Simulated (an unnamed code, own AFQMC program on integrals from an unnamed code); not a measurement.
**W2 (singlet): AFQMC on the coupled-cluster ladder at distance W1–W2 = 6.683 Å, def2-SVP**

Aim: compute W2 (singlet) with auxiliary-field quantum Monte Carlo on the same integrals as coupled cluster, and set the energies side by side.

Method: def2-SVP, frozen cores; program: unnamed code, Gaussian basis, and an in-house AFQMC program on its integrals; all values are calculated.

To be run: CCSD(T) on RHF; CCSDT(Q) on RHF; PBE (unrestricted); PBE0 (unrestricted); Phaseless AFQMC, CISD trial on RHF; UHF; CCSD(T) on UHF; CCSDT(Q) on UHF; Phaseless AFQMC, CISD trial on UHF.

27 further runs of the same task are left out: 17 that didn't finish, 10 set aside as unsound or not needed.

## 1. The geometry

The geometry derives from a PBE0/def2-TZVP stationary point (not a proven minimum). One bond is set to the value named and the two fragments are kept rigid. No spin-orbit coupling is included. Elements past krypton take def2 core potentials.

2 atoms, charge 0, spin multiplicity 1.

Atoms are counted from 1 here; the program's logs count them from 0.

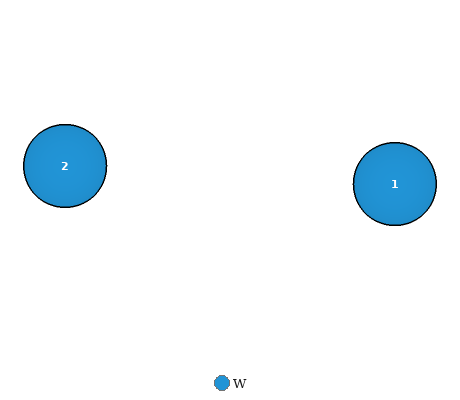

The structure; tungsten blue; atoms are numbered from 1 in the order of the file.

Coordinates:

```xyz
2

W     0.0000    0.0000    0.0000
W     0.0000    0.0000    6.6830
```

## 2. CCSD(T) on RHF

Contents of in.yaml:

```yaml
crystal:
  periodic: [false, false, false]
  atoms:
    - {symbol: W, position_ang: [0.000000, 0.000000, 0.000000]}
    - {symbol: W, position_ang: [0.000000, 0.000000, 6.683000]}
basis:
  gaussian: {orbitals: def2-SVP}
magnetization: {spin_polarized: false}
correlation: {method: ccsd_t, electrons: outside_noble_gas, hamiltonian_folder: ham}
```

The run is started by

```console
> dft run in.yaml --threads 1 --pin off --events-out ev --progress --plain --max-ram 16896MiB --backend cuda --devices 0, --max-vram 18GiB
```

The log of the run, shortened:

```text
Functional definition: HF
  name "HF"
  cite "Fock, Z. Phys. 61, 126 (1930) doi:10.1007/BF01340294"
  parent pbe
[...]
634 factors; integrals over basis functions are off by at most 1.8e-4 eV
[...]
mean field -3602.42850743 eV, -132.3868058343 hartree, gradient 3.0e-10 eV, S^2 0.000000; 19 other end points of the search recorded, 0 dependent functions left out; unrestricted orbitals would lower it
[...]
determinant -3602.42850743 eV, -132.3868058343 hartree, with singles and doubles -3608.20653165 eV, -132.5991443078 hartree
determinant -3602.42847628 eV, -132.3868046895 hartree, with singles and doubles -3608.20641875 eV, -132.5991401590 hartree
determinant -3602.42836128 eV, -132.3868004635 hartree, with singles and doubles -3608.20602432 eV, -132.5991256639 hartree
determinant -3602.42802237 eV, -132.3867880085 hartree, with singles and doubles -3608.20663058 eV, -132.5991479435 hartree
determinant -3593.49006922 eV, -132.0583242887 hartree, with singles and doubles -3604.61559384 eV, -132.4671797774 hartree
determinant -3584.20483205 eV, -131.7170981167 hartree, with singles and doubles -3601.69025478 eV, -132.3596755497 hartree
determinant -3602.42850743 eV, -132.3868058343 hartree, with singles and doubles -3608.24617992 eV, -132.6006013551 hartree
determinant -3602.42847628 eV, -132.3868046895 hartree, with singles and doubles -3608.24612205 eV, -132.6005992284 hartree
determinant -3602.42836128 eV, -132.3868004635 hartree, with singles and doubles -3608.24591401 eV, -132.6005915830 hartree
determinant -3602.42802237 eV, -132.3867880085 hartree, with singles and doubles -3608.24585191 eV, -132.6005893010 hartree
determinant -3576.16436145 eV, -131.4216162721 hartree, with singles and doubles -3598.09188874 eV, -132.2274380371 hartree
determinant -3576.16436145 eV, -131.4216162721 hartree, with no singles and doubles
unrestricted determinant -3611.16817845 eV, -132.7079828205 hartree, S^2 6.0088
8 core orbitals not correlated: weight in the atoms' cores, before any rotation towards them, 1.000 or more for the frozen orbitals, at most 0.000 for the correlated occupied ones
reference -3602.42850743 eV, -132.3868058343 hartree; 6, 6 occupied and 50, 50 virtual orbitals, 634 factors
second order -4.57164107 eV of doubles, -0.00000000 eV of singles
cycle   1  -5.81767414 eV  change   -1.7e-6 eV  update   4.0e-6
perturbative correction -0.39674929 eV, -0.0145802675 hartree
WARN: in the space of 10 natural orbitals, full CI finds another state of this spin 0.963 eV below this run's state, or below the method's energy where it doesn't find this run's state
WARN: the method's energy lies above the unrestricted determinant's, so it is not that of the lowest state
Total energy: -3608.64293086 eV, -132.6151816833 hartree
```

Wall time 17 s (1 × NVIDIA H100 80GB HBM3 with 1 thread of AMD EPYC 7R13 (Zen 3), shared host); peak host memory 1.7 GiB.

From the report: correlation -6.2144 eV; T1 0.017; largest double amplitude 0.07. The report marks this result as in doubt.

This run also writes the integrals to the folder ham.

## 3. CCSDT(Q) on RHF

Edit in.yaml of step 2 so:

```diff
@@ -8,2 +8,2 @@
 magnetization: {spin_polarized: false}
-correlation: {method: ccsd_t, electrons: outside_noble_gas, hamiltonian_folder: ham}
+correlation: {method: ccsdt_q, electrons: outside_noble_gas}
```

Same command.

The log of the run, shortened:

```text
Functional definition: HF
  name "HF"
  cite "Fock, Z. Phys. 61, 126 (1930) doi:10.1007/BF01340294"
  parent pbe
[...]
1109 factors; integrals over basis functions are off by at most 8.6e-8 eV
[...]
mean field -3602.42850782 eV, -132.3868058485 hartree, gradient 2.0e-10 eV, S^2 0.000000; 18 other end points of the search recorded, 0 dependent functions left out; unrestricted orbitals would lower it
[...]
determinant -3602.42850782 eV, -132.3868058485 hartree, with singles and doubles -3608.20654892 eV, -132.5991449425 hartree
determinant -3602.42847675 eV, -132.3868047069 hartree, with singles and doubles -3608.20643705 eV, -132.5991408315 hartree
determinant -3602.42836211 eV, -132.3868004938 hartree, with singles and doubles -3608.20604310 eV, -132.5991263539 hartree
determinant -3602.42802200 eV, -132.3867879951 hartree, with singles and doubles -3608.20664763 eV, -132.5991485701 hartree
[...]
determinant -3576.16436562 eV, -131.4216164251 hartree, with singles and doubles -3598.09188461 eV, -132.2274378851 hartree
determinant -3576.16436562 eV, -131.4216164251 hartree, with no singles and doubles
unrestricted determinant -3611.16818091 eV, -132.7079829109 hartree, S^2 6.0088
8 core orbitals not correlated: weight in the atoms' cores, before any rotation towards them, 1.000 or more for the frozen orbitals, at most 0.000 for the correlated occupied ones
reference -3602.42850782 eV, -132.3868058485 hartree; 6, 6 occupied and 50, 50 virtual orbitals, 1109 factors
second order -4.57172498 eV of doubles, -0.00000000 eV of singles
cycle   1  -5.14242956 eV  change   -5.7e-1 eV  update   1.0e-1
[...]
cycle 172  -6.76072304 eV  change    5.7e-9 eV  update   6.4e-7
perturbative correction -0.09220408 eV, -0.0033884373 hartree
WARN: the results are in doubt because among natural orbitals the method converges to other amplitudes
WARN: the method's energy lies above the unrestricted determinant's, so it is not that of the lowest state
Total energy: -3609.28143493 eV, -132.6386462749 hartree
In doubt: among natural orbitals the method converges to other amplitudes
```

It took 16 s on 1 × NVIDIA H100 80GB HBM3 with 1 thread of AMD EPYC 7R13 (Zen 3), shared host; peak host memory 1.7 GiB.

From the report: correlation -6.8529 eV; T1 0.021; largest double amplitude 0.15. Mind the lines of doubt at the end of the log.

## 4. PBE (unrestricted)

Contents of in.yaml:

```yaml
crystal:
  periodic: [false, false, false]
  atoms:
    - {symbol: W, position_ang: [0.000000, 0.000000, 0.000000]}
    - {symbol: W, position_ang: [0.000000, 0.000000, 6.683000]}
basis:
  gaussian: {orbitals: def2-SVP}
magnetization: {spin_polarized: true, initial_magnetization: 0}
hamiltonian: {xc: {name: PBE}}
output: {orbitals: {seedname: orbitals}}
```

The run is started by

```console
> dft run in.yaml --threads 1 --pin off --events-out ev --progress --plain --max-ram 5632MiB --backend cpu
```

The log of the run, shortened:

```text
Functional definition: PBE
  name "PBE"
  cite "Perdew, Burke & Ernzerhof, Phys. Rev. Lett. 77, 3865 (1996) doi:10.1103/PhysRevLett.77.3865"
  parent pbe
[...]
614 factors; their error is unknown
[...]
mean field -3644.45935392 eV, -133.9314109534 hartree, gradient 1.3e-6 eV, S^2 5.999997; 42 other end points of the search recorded, 0 dependent functions left out
reference -3644.45940622 eV, -133.9314128752 hartree; 14, 14 occupied and 50, 50 virtual orbitals, 614 factors
Total energy: -3644.45940622 eV, -133.9314128752 hartree
```

It took 3.1 min on 1 thread of AMD EPYC 7R13 (Zen 3), shared host; peak memory 1.7 GiB.

From the report: ⟨S²⟩ of the determinant 6.000 (pure singlet: 0.00). The determinant is far from a pure spin state, so its energy mixes those of several spin states (harmless only where they are near-degenerate, as at dissociation).

## 5. PBE0 (unrestricted)

Edit in.yaml of step 4 so:

```diff
@@ -8,3 +8,3 @@
 magnetization: {spin_polarized: true, initial_magnetization: 0}
-hamiltonian: {xc: {name: PBE}}
+hamiltonian: {xc: {name: PBE0}}
 output: {orbitals: {seedname: orbitals}}
```

Same command.

The log of the run, shortened:

```text
Functional definition: PBE0
  name "PBE0"
  cite "Adamo & Barone, J. Chem. Phys. 110, 6158 (1999) doi:10.1063/1.478522"
  cite "Perdew, Burke & Ernzerhof, Phys. Rev. Lett. 77, 3865 (1996) doi:10.1103/PhysRevLett.77.3865"
  parent pbe
[...]
634 factors; integrals over basis functions are off by at most 1.8e-4 eV
[...]
mean field -3642.46987726 eV, -133.8582990347 hartree, gradient 7.2e-6 eV, S^2 6.001678; 27 other end points of the search recorded, 0 dependent functions left out
reference -3642.46991642 eV, -133.8583004735 hartree; 14, 14 occupied and 50, 50 virtual orbitals, 634 factors
Total energy: -3642.46991642 eV, -133.8583004735 hartree
```

Wall time 3.5 min (1 thread of AMD EPYC 7R13 (Zen 3), shared host); peak memory 1.7 GiB.

From the report: ⟨S²⟩ of the determinant 6.002 (pure singlet: 0.00). The determinant is far from a pure spin state, so its energy mixes those of several spin states (harmless only where they are near-degenerate, as at dissociation).

## 6. Phaseless AFQMC, CISD trial on RHF

It reads the integrals that the CCSD(T) run on this determinant wrote.

The run is started by

```console
> afqmc ham --method phaseless --trial cisd --walkers 4000 --populations 20 --least-time 60 --time-step 0.005 --steps-per-block 50 --equilibration-blocks 40 --max-blocks 4000 --target-error 0.00042 --factor-cut 1e-05 --seed 4136 --release-times 0.24,0.6,1.2,2,3,4.2 --release-step 0.04 --release-every 3 --taylor-order 6
```

The log of the run:

```text
orbitals 56  electrons 6 6  factors 431 of 634
reference energy -132.38680583 Eh
CCSD correlation -0.21379549 Eh in 18 cycles, weight of the determinant in the CISD state 0.7202
energy of the start -132.600594 Eh
 block  time / (1/Eh)  mean weight  energy / Eh
     1     0.250  0.9999  -132.596331
     2     0.500  0.9999  -132.596250
     3     0.750  1.0000  -132.597390
     4     1.000  1.0001  -132.598516
     5     1.250  1.0000  -132.599965
     6     1.500  0.9998  -132.600932
     7     1.750  1.0000  -132.601653
     8     2.000  1.0001  -132.602530
     9     2.250  1.0000  -132.603234
    10     2.500  0.9997  -132.603726
    13     3.250  1.0000  -132.606109
    25     6.250  1.0001  -132.610077
    37     9.250  1.0000  -132.612905
    49    12.250  1.0004  -132.613624
    61    15.250  1.0001  -132.613325
    73    18.250  0.9996  -132.614404
    85    21.250  0.9996  -132.615473
    97    24.250  1.0000  -132.615507
   109    27.250  0.9999  -132.618380
   121    30.250  1.0002  -132.614990
   133    33.250  0.9998  -132.613467
   145    36.250  1.0005  -132.616924
   157    39.250  1.0001  -132.617458
   169    42.250  1.0000  -132.616056
   181    45.250  1.0009  -132.614576
   193    48.250  0.9996  -132.616645
   205    51.250  1.0000  -132.617076
   217    54.250  1.0003  -132.618290
   229    57.250  1.0005  -132.616280
   241    60.250  1.0000  -132.618889
   253    63.250  0.9997  -132.617434
   265    66.250  1.0006  -132.618494
   277    69.250  1.0001  -132.617136
   289    72.250  0.9991  -132.620123
   301    75.250  1.0000  -132.617264
   313    78.250  0.9998  -132.618442
   325    81.250  1.0003  -132.615494
   337    84.250  0.9997  -132.614536
   349    87.250  0.9995  -132.616202
   361    90.250  0.9992  -132.618646
   373    93.250  1.0000  -132.616784
   385    96.250  1.0002  -132.615476
   397    99.250  1.0003  -132.614300
   409   102.250  0.9998  -132.617150
   421   105.250  1.0002  -132.616183
   433   108.250  0.9999  -132.617764
   445   111.250  1.0001  -132.616780
   457   114.250  1.0005  -132.616454
   469   117.250  1.0003  -132.615583
   481   120.250  0.9998  -132.612412
   493   123.250  1.0004  -132.612773
error from the spread of 20 populations
released: time / (1/Eh)  energy / Eh  error  mean overlap
  0.24  -132.617340  0.000274  0.9999
  0.60  -132.618603  0.000264  0.9997
  1.20  -132.619622  0.000348  1.0045
  2.00  -132.620501  0.000456  1.0052
  3.00  -132.621229  0.000953  1.0072
  4.20  -132.615744  0.002746  1.0214
energy -132.616040 +/- 0.000227 Eh
```

Hardware: 1 × NVIDIA H100 80GB HBM3 with 2 threads of AMD EPYC 7R13 (Zen 3), shared host.

Energy -3608.6663 ± 0.0062 eV. Caveats: constraint bias not in the error; above unrestricted; lower state.

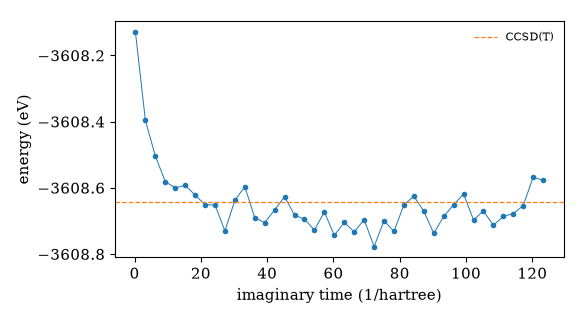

Block energies along the walk.

(Continued in part 2 of 2.)
